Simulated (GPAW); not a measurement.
# The band structure of Mg₂Ge

Mg₂Ge, cubic, space group Fm3̄m (No. 225); a = 6.378 Å. The bands below were taken from a PBE calculation by GPAW (a plane-wave cutoff of 420 eV and 10 × 10 × 10 k-points). Zero is the top of the valence band.

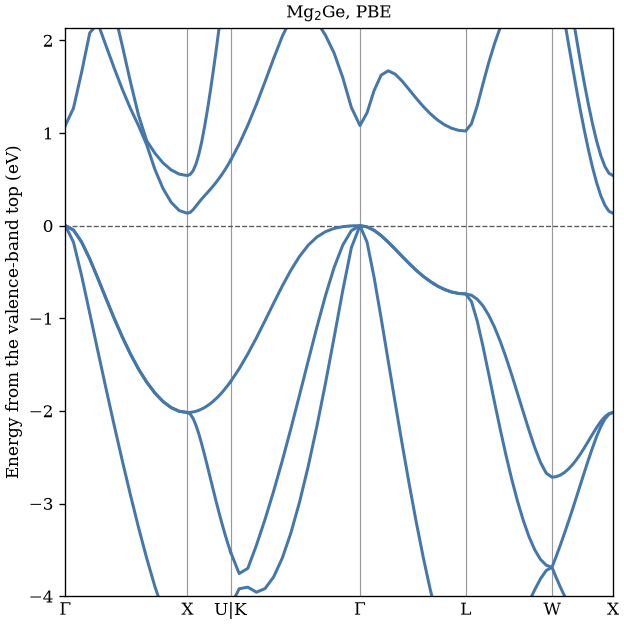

**Where on the path is the highest filled state?** At Γ.

**Where does the lowest empty state lie?** At X.

**Is the gap on this path direct, and how large is it?** Indirect, 0.13 eV; the smallest vertical gap is 1.08 eV.

Gaps from PBE tend to fall short of measured ones, often by a third or more. The run leaves out spin–orbit coupling, which splits some of these bands by up to a few tenths of an eV.

Cost of the run (GPAW, SCF and bands, PBE, Mg2Ge, 3 atoms, k-mesh 10×10×10, cutoff 420 eV, dense mesh 14×14×14): 77 s of wall time on 4 MPI ranks of Arm Neoverse N1, shared host.
